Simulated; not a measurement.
# BSiH₂ (doublet): one geometry, many settings at scale of all distances = 0.881

Aim: run BSiH₂ (doublet) at one geometry under a spread of methods and options, and see what each costs and gives.

The runs use an electronic-structure code, Gaussian basis; the settings change from run to run.

14 further runs of the same task are left out: 1 for a mislabelled method, 9 that didn't finish, 4 set aside as unsound or not needed.

## Step 1: What is computed

The geometry derives from a PBE0/def2-TZVP stationary point (not a proven minimum). All distances are scaled together.

4 atoms, charge 0, spin multiplicity 2.

Atoms are counted from 1 here; the program's logs count them from 0.

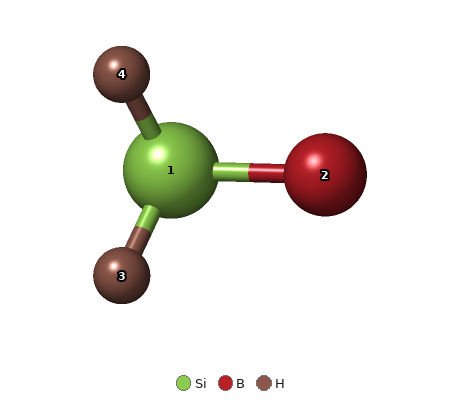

The structure; silicon green, boron red, hydrogen brown; atoms are numbered from 1 in the order of the file.

## Step 2: MP2 on UHF/cc-pVDZ

in.yaml reads:

```yaml
crystal:
  periodic: [false, false, false]
  atoms:
    - {symbol: Si, position_ang: [-0.074886, 0.000000, 0.435468]}
    - {symbol: B, position_ang: [0.077945, -0.000001, -1.279085]}
    - {symbol: H, position_ang: [0.625311, -1.063224, 0.792641]}
    - {symbol: H, position_ang: [0.625312, 1.063225, 0.792639]}
basis:
  gaussian: {orbitals: cc-pVDZ}
magnetization: {spin_polarized: true, initial_magnetization: 1}
correlation: {method: mp2, electrons: all}
scf: {lower_state_search: off}
```

Command:

```console
> dft run in.yaml --threads 1 --pin off --events-out ev --progress --plain --max-ram 2393MiB
```

Output:

```text
Functional definition: HF
  name "HF"
  cite "Fock, Z. Phys. 61, 126 (1930) doi:10.1007/BF01340294"
  parent pbe
  exchange = exact_x
  correlation = 0
these checks for a lower state are left out or cut short: stability, starts, cluster_reference, orbital_swaps, neighbouring_geometries, increment
402 factors; integrals over basis functions are off by at most 8.2e-4 eV
mean field evaluation 1: about -8558.1333 eV, gradient 8.6e0 eV
mean field evaluation 2: about -8558.1848 eV, gradient 8.6e0 eV
mean field evaluation 4: about -8559.2707 eV, gradient 1.7e0 eV
mean field evaluation 8: about -8559.3484 eV, gradient 3.5e-1 eV
mean field evaluation 16: about -8559.5971 eV, gradient 1.8e0 eV
mean field -8559.68771717 eV, -314.5627216412 hartree, gradient 2.2e-6 eV, S^2 1.295135; 0 other end points of the search recorded, 0 dependent functions left out
reference -8559.68771717 eV, -314.5627216412 hartree; 11, 10 occupied and 31, 32 virtual orbitals, 402 factors
second order -3.80097455 eV of doubles, -0.00000000 eV of singles
Total energy: -8563.48869171 eV, -314.7024048793 hartree
Checks for a lower state left out: stability, starts, cluster_reference, orbital_swaps, neighbouring_geometries, increment
```

Run time: 0.27 s. Hardware: 1 thread of Intel Xeon 6975P-C, shared host.

From the report: ⟨S²⟩ of the determinant 1.295 (pure doublet: 0.75). The determinant is far from a pure spin state, so its energy mixes those of several spin states (harmless only where they are near-degenerate, as at dissociation).

## Step 3: CISD/cc-pVDZ

in.yaml: that of step 2 with these lines changed.

```diff
@@ -9,4 +9,5 @@
   gaussian: {orbitals: cc-pVDZ}
-magnetization: {spin_polarized: true, initial_magnetization: 1}
-correlation: {method: mp2, electrons: all}
-scf: {lower_state_search: off}
+magnetization: {spin_polarized: false, initial_magnetization: 1}
+hamiltonian: {pseudopotentials: {relativity: none}}
+correlation: {active_space: {ras: {orbitals: [4, 1, 31], electrons: 9, max_holes: 2, max_particles: 2}, fixed_orbitals: true}}
+output: {forces: true}
```

Same command.

Output:

```text
Functional definition: HF
  name "HF"
  cite "Fock, Z. Phys. 61, 126 (1930) doi:10.1007/BF01340294"
  parent pbe
  exchange = exact_x
  correlation = 0
402 factors; integrals over basis functions are off by at most 8.2e-4 eV
mean field evaluation 1: about -8558.1373 eV, gradient 1.0e1 eV
mean field evaluation 2: about -8558.1879 eV, gradient 1.0e1 eV
mean field evaluation 4: about -8559.2004 eV, gradient 2.2e0 eV
mean field evaluation 8: about -8559.2983 eV, gradient 3.4e-1 eV
mean field evaluation 16: about -8559.3009 eV, gradient 2.2e-6 eV
mean field evaluation 32: about -8559.2903 eV, gradient 9.8e-1 eV
mean field -8559.30091738 eV, -314.5485070114 hartree, gradient 2.2e-6 eV, S^2 0.750000; 2 other end points of the search recorded, 0 dependent functions left out
reference -8559.30091738 eV, -314.5485070114 hartree; 11, 10 occupied and 31, 32 virtual orbitals, 402 factors
state -8564.15438438 eV, -314.7268686337 hartree
the calculation of the forces begins
Total energy: -8564.15438438 eV, -314.7268686337 hartree
Atom 0 at    -0.074886     0.000000     0.435468 Å, force    -4.548099     0.000005     3.182640 eV/Å
Atom 1 at     0.077945    -0.000001    -1.279085 Å, force     0.290579    -0.000005    -5.939221 eV/Å
Atom 2 at     0.625311    -1.063224     0.792641 Å, force     2.128759    -3.890978     1.378294 eV/Å
Atom 3 at     0.625312     1.063225     0.792639 Å, force     2.128762     3.890979     1.378287 eV/Å
Dipole moment:    -0.038471     0.000000     0.041191 e Å
```

Wall time 2.8 s (1 thread of Intel Xeon 6975P-C, shared host).

From the report: 20,692 determinants.

## Step 4: MP2 on UHF/6-31G

in.yaml reads:

```yaml
crystal:
  periodic: [false, false, false]
  atoms:
    - {symbol: Si, position_ang: [-0.074886, 0.000000, 0.435468]}
    - {symbol: B, position_ang: [0.077945, -0.000001, -1.279085]}
    - {symbol: H, position_ang: [0.625311, -1.063224, 0.792641]}
    - {symbol: H, position_ang: [0.625312, 1.063225, 0.792639]}
basis:
  gaussian: {orbitals: 6-31G}
magnetization: {spin_polarized: true, initial_magnetization: 1}
correlation: {method: mp2, electrons: all}
scf: {lower_state_search: off}
```

The command is unchanged.

Output:

```text
Functional definition: HF
  name "HF"
  cite "Fock, Z. Phys. 61, 126 (1930) doi:10.1007/BF01340294"
  parent pbe
  exchange = exact_x
  correlation = 0
these checks for a lower state are left out or cut short: stability, starts, cluster_reference, orbital_swaps, neighbouring_geometries, increment
330 factors; integrals over basis functions are off by at most 1.2e-4 eV
mean field evaluation 1: about -8556.3104 eV, gradient 8.8e0 eV
mean field evaluation 2: about -8556.3889 eV, gradient 8.9e0 eV
mean field evaluation 4: about -8557.5020 eV, gradient 1.8e0 eV
mean field evaluation 8: about -8557.6108 eV, gradient 3.0e-1 eV
mean field evaluation 16: about -8557.9509 eV, gradient 2.1e-3 eV
mean field -8557.95094412 eV, -314.4988964091 hartree, gradient 3.4e-6 eV, S^2 1.265450; 0 other end points of the search recorded, 0 dependent functions left out
reference -8557.95094412 eV, -314.4988964091 hartree; 11, 10 occupied and 15, 16 virtual orbitals, 330 factors
second order -2.04453371 eV of doubles, -0.00000000 eV of singles
Total energy: -8559.99547783 eV, -314.5740316371 hartree
Checks for a lower state left out: stability, starts, cluster_reference, orbital_swaps, neighbouring_geometries, increment
```

It took 0.21 s on 1 thread of Intel Xeon 6975P-C, shared host.

From the report: ⟨S²⟩ of the determinant 1.265 (pure doublet: 0.75). The determinant is far from a pure spin state, so its energy mixes those of several spin states (harmless only where they are near-degenerate, as at dissociation).

## Step 5: CCSD on ROHF/def2-SVP

in.yaml: that of step 4 with these lines changed.

```diff
@@ -8,5 +8,5 @@
 basis:
-  gaussian: {orbitals: 6-31G}
-magnetization: {spin_polarized: true, initial_magnetization: 1}
-correlation: {method: mp2, electrons: all}
+  gaussian: {orbitals: def2-SVP}
+magnetization: {spin_polarized: false, initial_magnetization: 1}
+correlation: {method: ccsd, electrons: outside_noble_gas, diis_vectors: 1}
 scf: {lower_state_search: off}
```

Same command.

Output:

```text
Functional definition: HF
  name "HF"
  cite "Fock, Z. Phys. 61, 126 (1930) doi:10.1007/BF01340294"
  parent pbe
  exchange = exact_x
  correlation = 0
these checks for a lower state are left out or cut short: stability, starts, cluster_reference, orbital_swaps, neighbouring_geometries, increment
412 factors; integrals over basis functions are off by at most 1.0e-3 eV
mean field evaluation 1: about -8555.0330 eV, gradient 1.0e1 eV
mean field evaluation 2: about -8555.0410 eV, gradient 1.0e1 eV
mean field evaluation 4: about -8556.0548 eV, gradient 2.2e0 eV
mean field evaluation 8: about -8556.1532 eV, gradient 3.5e-1 eV
mean field evaluation 16: about -8556.1558 eV, gradient 9.0e-6 eV
mean field -8556.15581999 eV, -314.4329268139 hartree, gradient 9.0e-6 eV, S^2 0.750000; 0 other end points of the search recorded, 0 dependent functions left out
6 core orbitals not correlated: weight in the atoms' cores, before any rotation towards them, 1.000 or more for the frozen orbitals, at most 0.000 for the correlated occupied ones
reference -8556.15581999 eV, -314.4329268139 hartree; 5, 4 occupied and 31, 32 virtual orbitals, 412 factors
second order -4.23535660 eV of doubles, -0.03768547 eV of singles
cycle   1  -4.90263939 eV  change   -6.3e-1 eV  update   8.6e-2
cycle   2  -5.19901338 eV  change   -3.0e-1 eV  update   3.9e-2
cycle   3  -5.24165997 eV  change   -4.3e-2 eV  update   2.0e-2
cycle   4  -5.25528584 eV  change   -1.4e-2 eV  update   9.8e-3
cycle   5  -5.25461459 eV  change    6.7e-4 eV  update   6.9e-3
cycle   6  -5.26048580 eV  change   -5.9e-3 eV  update   4.9e-3
cycle   7  -5.26203571 eV  change   -1.5e-3 eV  update   3.6e-3
cycle   8  -5.26508194 eV  change   -3.0e-3 eV  update   2.5e-3
cycle   9  -5.26506614 eV  change    1.6e-5 eV  update   1.8e-3
cycle  10  -5.26610007 eV  change   -1.0e-3 eV  update   1.4e-3
cycle  11  -5.26599810 eV  change    1.0e-4 eV  update   1.0e-3
cycle  12  -5.26658690 eV  change   -5.9e-4 eV  update   7.7e-4
cycle  13  -5.26648029 eV  change    1.1e-4 eV  update   5.6e-4
cycle  14  -5.26676257 eV  change   -2.8e-4 eV  update   4.0e-4
cycle  15  -5.26669693 eV  change    6.6e-5 eV  update   3.0e-4
cycle  16  -5.26684019 eV  change   -1.4e-4 eV  update   2.3e-4
cycle  17  -5.26680812 eV  change    3.2e-5 eV  update   1.8e-4
cycle  18  -5.26689741 eV  change   -8.9e-5 eV  update   1.3e-4
cycle  19  -5.26687417 eV  change    2.3e-5 eV  update   9.3e-5
cycle  20  -5.26691763 eV  change   -4.3e-5 eV  update   6.8e-5
cycle  21  -5.26690612 eV  change    1.2e-5 eV  update   5.3e-5
cycle  22  -5.26693082 eV  change   -2.5e-5 eV  update   4.0e-5
cycle  23  -5.26692437 eV  change    6.5e-6 eV  update   3.0e-5
cycle  24  -5.26693944 eV  change   -1.5e-5 eV  update   2.2e-5
cycle  25  -5.26693527 eV  change    4.2e-6 eV  update   1.6e-5
cycle  26  -5.26694271 eV  change   -7.4e-6 eV  update   1.2e-5
cycle  27  -5.26694065 eV  change    2.1e-6 eV  update   9.3e-6
Total energy: -8561.42276064 eV, -314.6264833128 hartree
Checks for a lower state left out: stability, starts, cluster_reference, orbital_swaps, neighbouring_geometries, increment
```

Run time: 0.84 s. Hardware: 1 thread of Intel Xeon 6975P-C, shared host.

From the report: correlation -5.2669 eV; T1 0.036; largest double amplitude 0.14.

## Step 6: NEVPT2(9,7)/cc-pVDZ

in.yaml: that of step 5 with these lines changed.

```diff
@@ -8,5 +8,6 @@
 basis:
-  gaussian: {orbitals: def2-SVP}
+  gaussian: {orbitals: cc-pVDZ}
 magnetization: {spin_polarized: false, initial_magnetization: 1}
-correlation: {method: ccsd, electrons: outside_noble_gas, diis_vectors: 1}
+correlation: {method: sc_nevpt2, electrons: outside_noble_gas, active_space: {window: {electrons: 9, orbitals: 7}, states: [{multiplicity: 2, weights: [1, 1, 1]}]}}
 scf: {lower_state_search: off}
+output: {forces: true}
```

The command is unchanged.

Output:

```text
Functional definition: HF
  name "HF"
  cite "Fock, Z. Phys. 61, 126 (1930) doi:10.1007/BF01340294"
  parent pbe
  exchange = exact_x
  correlation = 0
these checks for a lower state are left out or cut short: stability, starts, cluster_reference, orbital_swaps, neighbouring_geometries, increment
808 factors; integrals over basis functions are off by at most 1.9e-7 eV
mean field evaluation 1: about -8558.1485 eV, gradient 1.0e1 eV
mean field evaluation 2: about -8558.1889 eV, gradient 1.0e1 eV
mean field evaluation 4: about -8559.2008 eV, gradient 2.2e0 eV
mean field evaluation 8: about -8559.2984 eV, gradient 3.4e-1 eV
mean field evaluation 16: about -8559.3010 eV, gradient 9.8e-6 eV
mean field -8559.30096053 eV, -314.5485085970 hartree, gradient 9.8e-6 eV, S^2 0.750000; 0 other end points of the search recorded, 0 dependent functions left out
reference -8559.30096053 eV, -314.5485085970 hartree; 11, 10 occupied and 31, 32 virtual orbitals, 808 factors
state -8560.42922453 eV, -314.5899715342 hartree
state -8559.20868879 eV, -314.5451176729 hartree
state -8558.81610834 eV, -314.5306906075 hartree
state -8560.42922453 eV, -314.5899715342 hartree; corrected -8563.53607662 eV, -314.7041462427 hartree
state -8559.20868879 eV, -314.5451176729 hartree; corrected -8562.15467876 eV, -314.6533808074 hartree
state -8558.81610834 eV, -314.5306906075 hartree; corrected -8561.84025345 eV, -314.6418258906 hartree
the calculation of the forces begins
Total energy: -8562.51033628 eV, -314.6664509802 hartree
Atom 0 at    -0.074886     0.000000     0.435468 Å, force    -4.391698     0.000005     3.945881 eV/Å
Atom 1 at     0.077945    -0.000001    -1.279085 Å, force     0.192370    -0.000006    -7.185221 eV/Å
Atom 2 at     0.625311    -1.063224     0.792641 Å, force     2.099663    -3.880951     1.619673 eV/Å
Atom 3 at     0.625312     1.063225     0.792639 Å, force     2.099666     3.880952     1.619667 eV/Å
Dipole moment:    -0.095586     0.000000     0.279629 e Å
Checks for a lower state left out: stability, starts, cluster_reference, orbital_swaps, neighbouring_geometries, increment
```

It took 2 s on 1 thread of Intel Xeon 6975P-C, shared host.

From the report: 365 determinants; active occupations (of the averaged states) 2.00, 2.00, 1.97, 1.47, 1.03, 0.37, 0.15.

## Step 7: CCSD on UHF/cc-pVDZ

in.yaml reads:

```yaml
crystal:
  periodic: [false, false, false]
  atoms:
    - {symbol: Si, position_ang: [-0.074886, 0.000000, 0.435468]}
    - {symbol: B, position_ang: [0.077945, -0.000001, -1.279085]}
    - {symbol: H, position_ang: [0.625311, -1.063224, 0.792641]}
    - {symbol: H, position_ang: [0.625312, 1.063225, 0.792639]}
basis:
  gaussian: {orbitals: cc-pVDZ}
magnetization: {spin_polarized: true, initial_magnetization: 1}
correlation: {method: ccsd, electrons: valence}
accuracy: high
```

Launched as before.

Output:

```text
Functional definition: HF
  name "HF"
  cite "Fock, Z. Phys. 61, 126 (1930) doi:10.1007/BF01340294"
  parent pbe
  exchange = exact_x
  correlation = 0
932 factors; integrals over basis functions are off by at most 2.9e-9 eV
mean field evaluation 1: about -8558.1445 eV, gradient 8.6e0 eV
mean field evaluation 2: about -8558.1859 eV, gradient 8.6e0 eV
mean field evaluation 4: about -8559.2714 eV, gradient 1.7e0 eV
mean field evaluation 8: about -8559.3484 eV, gradient 3.5e-1 eV
mean field evaluation 16: about -8559.5972 eV, gradient 1.8e0 eV
mean field evaluation 32: about -8559.3954 eV, gradient 6.9e-1 eV
mean field evaluation 64: about -8559.3532 eV, gradient 5.8e-4 eV
mean field evaluation 96: about -8557.5409 eV, gradient 8.0e0 eV
mean field evaluation 128: about -8559.4296 eV, gradient 1.7e-1 eV
mean field evaluation 160: about -8558.7766 eV, gradient 4.6e0 eV
mean field evaluation 192: about -8554.5339 eV, gradient 1.0e1 eV
mean field evaluation 224: about -8552.1191 eV, gradient 8.0e0 eV
mean field evaluation 256: about -8558.3290 eV, gradient 4.7e-1 eV
mean field evaluation 288: about -8557.6941 eV, gradient 7.2e-4 eV
mean field evaluation 320: about -8558.1202 eV, gradient 6.0e-4 eV
mean field evaluation 352: about -8558.2655 eV, gradient 6.6e-3 eV
mean field evaluation 384: about -8556.9907 eV, gradient 5.8e0 eV
mean field evaluation 416: about -8558.0765 eV, gradient 6.3e-1 eV
mean field evaluation 448: about -8556.1066 eV, gradient 4.3e-3 eV
mean field evaluation 480: about -8558.5154 eV, gradient 2.5e-1 eV
mean field evaluation 512: about -8558.4976 eV, gradient 3.9e-1 eV
mean field evaluation 544: about -8558.5125 eV, gradient 3.7e-1 eV
mean field evaluation 576: about -8558.1202 eV, gradient 1.1e-3 eV
mean field evaluation 608: about -8557.5020 eV, gradient 2.7e-4 eV
mean field evaluation 640: about -8558.2653 eV, gradient 9.1e-2 eV
mean field evaluation 672: about -8558.4657 eV, gradient 3.9e-1 eV
mean field evaluation 704: about -8558.3941 eV, gradient 1.6e0 eV
mean field evaluation 736: about -8559.3022 eV, gradient 2.1e0 eV
mean field -8559.68776507 eV, -314.5627234016 hartree, gradient 2.6e-8 eV, S^2 1.295138; 18 other end points of the search recorded, 0 dependent functions left out
determinant -8559.68776507 eV, -314.5627234016 hartree, with singles and doubles -8564.50789068 eV, -314.7398597504 hartree
determinant -8559.43031159 eV, -314.5532621609 hartree, with singles and doubles -8564.49962325 eV, -314.7395559282 hartree
determinant -8559.05163860 eV, -314.5393461851 hartree, with singles and doubles -8563.24726821 eV, -314.6935327291 hartree
determinant -8558.32580291 eV, -314.5126722152 hartree, with singles and doubles -8563.03002027 eV, -314.6855490147 hartree
determinant -8558.26554031 eV, -314.5104576055 hartree, with singles and doubles -8562.91457187 eV, -314.6813063642 hartree
determinant -8558.12016406 eV, -314.5051151271 hartree, with singles and doubles -8562.64923553 eV, -314.6715554338 hartree
determinant -8557.69409998 eV, -314.4894575609 hartree, with singles and doubles -8562.02600876 eV, -314.6486522724 hartree
determinant -8557.50199426 eV, -314.4823978060 hartree, with singles and doubles -8563.05172728 eV, -314.6863467325 hartree
determinant -8557.38449227 eV, -314.4780796872 hartree, with singles and doubles -8562.08390594 eV, -314.6507799545 hartree
determinant -8559.68776507 eV, -314.5627234016 hartree, with singles and doubles -8564.53326462 eV, -314.7407922255 hartree
determinant -8559.43031159 eV, -314.5532621609 hartree, with singles and doubles -8564.52675636 eV, -314.7405530514 hartree
6 core orbitals not correlated: weight in the atoms' cores, before any rotation towards them, 1.000 or more for the frozen orbitals, at most 0.000 for the correlated occupied ones
reference -8559.43031159 eV, -314.5532621609 hartree; 5, 4 occupied and 31, 32 virtual orbitals, 932 factors
second order -3.71369108 eV of doubles, -0.00000000 eV of singles
cycle   1  -5.09644478 eV  change   -1.2e-8 eV  update   1.9e-6
cycle   2  -5.09644432 eV  change    4.5e-7 eV  update   1.4e-6
cycle   3  -5.09644424 eV  change    8.0e-8 eV  update   6.9e-7
cycle   4  -5.09644424 eV  change    7.3e-9 eV  update   4.0e-7
cycle   5  -5.09644402 eV  change    2.1e-7 eV  update   2.6e-7
cycle   6  -5.09644380 eV  change    2.2e-7 eV  update   1.7e-7
cycle   7  -5.09644349 eV  change    3.0e-7 eV  update   1.3e-7
cycle   8  -5.09644339 eV  change    1.0e-7 eV  update   7.2e-8
cycle   9  -5.09644328 eV  change    1.1e-7 eV  update   5.7e-8
cycle  10  -5.09644328 eV  change   7.2e-10 eV  update   1.7e-7
cycle  11  -5.09644332 eV  change   -3.7e-8 eV  update   8.4e-8
cycle  12  -5.09644322 eV  change    9.5e-8 eV  update   5.4e-8
cycle  13  -5.09644309 eV  change    1.3e-7 eV  update   3.8e-8
cycle  14  -5.09644302 eV  change    7.3e-8 eV  update   2.6e-8
cycle  15  -5.09644300 eV  change    2.1e-8 eV  update   1.4e-8
cycle  16  -5.09644299 eV  change    5.7e-9 eV  update   9.5e-9
cycle  17  -5.09644299 eV  change   -2.4e-9 eV  update   6.4e-9
cycle  18  -5.09644300 eV  change   -6.7e-9 eV  update   3.7e-9
cycle  19  -5.09644300 eV  change   -3.0e-9 eV  update   1.6e-9
cycle  20  -5.09644300 eV  change  -9.5e-10 eV  update  6.8e-10
cycle  21  -5.09644300 eV  change  -2.2e-10 eV  update  4.5e-10
Total energy: -8564.52675460 eV, -314.7405529867 hartree
```

Run time: 13 s. Hardware: 1 thread of Intel Xeon 6975P-C, shared host.

From the report: ⟨S²⟩ of the determinant 1.123 (pure doublet: 0.75); correlation -5.0964 eV; T1 0.090; largest double amplitude 0.15.

(Part 1 of 2 ends here.)
